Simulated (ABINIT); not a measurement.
# Infrared spectrum of CsH from first principles

CsH (space group Pm3̄m, No. 221); a = 3.637 Å. Zone-centre modes computed with LDA in ABINIT (a plane-wave cutoff of 844 eV and 6 × 6 × 6 k-points), at the computed lattice constants. Each line is drawn with a width of 12 cm⁻¹, chosen for the plot; the lines are those of transverse modes, and the longitudinal ones of polar modes lie higher.

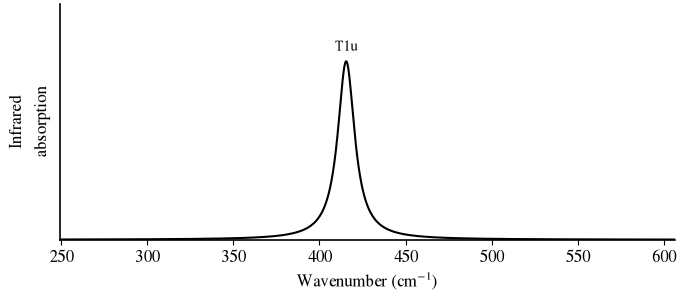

With two atoms in the primitive cell there are 3 optical modes. The two transverse ones lie at 415.5 cm⁻¹; the longitudinal one is lifted by its electric field. The vibrations raise the dielectric constant from 4.25 (electrons alone) to 12.41. By the Lyddane–Sachs–Teller relation the longitudinal partner of the single infrared mode then lies at 710 cm⁻¹.

Whether CsH takes this structure at room conditions isn't tested here.

Cost of the run (ABINIT, zone-centre analysis, LDA, CsH, 2 atoms, k-mesh 6×6×6, cutoff 31 Ha): 0.55 s of wall time on 1 thread of Arm Neoverse N1, shared host. The earlier runs whose files it reads are not counted.
